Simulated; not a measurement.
# Electron bands of Cs₃Sn₂Br₇

A slab with the composition Cs₃Sn₂Br₇, 11.9 Å thick, with a = 5.839 Å in the plane. The bands below were computed with PBE and spin–orbit coupling (a plane-wave cutoff of 420 eV and 4 × 4 × 1 k-points). Zero is the top of the valence band.

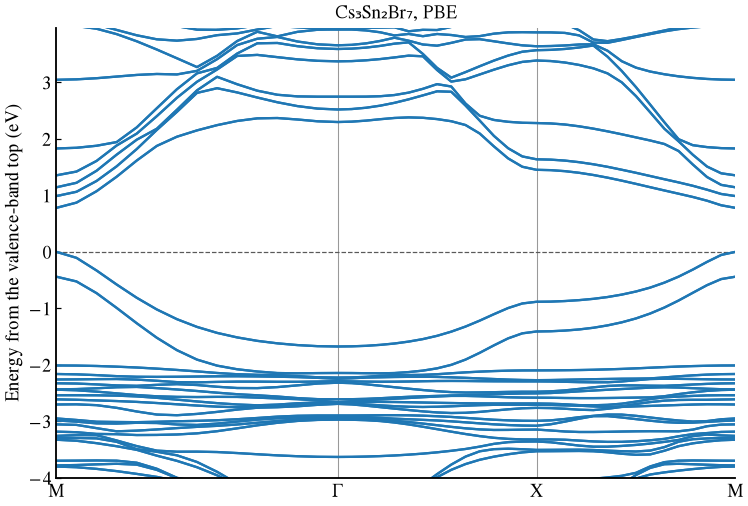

Both band edges lie at M on this path. The smallest gap on the path, 0.78 eV, is a vertical one to within 0.01 eV. PBE as a rule gives too small a gap, so the measured one is probably larger.

| point | highest filled (eV) | lowest empty (eV) | difference (eV) |
| --- | --- | --- | --- |
| M | 0.00 | 0.78 | 0.78 |
| Γ | −1.68 | 2.30 | 3.97 |
| X | −0.88 | 1.45 | 2.34 |

Run time: 19 min on 4 threads of Arm Neoverse V1, shared host (SCF, fields at the nuclei and bands, PBE, spin-orbit, Cs3Sn2Br7, 12 atoms, k-mesh 4×4×1, cutoff 420 eV).
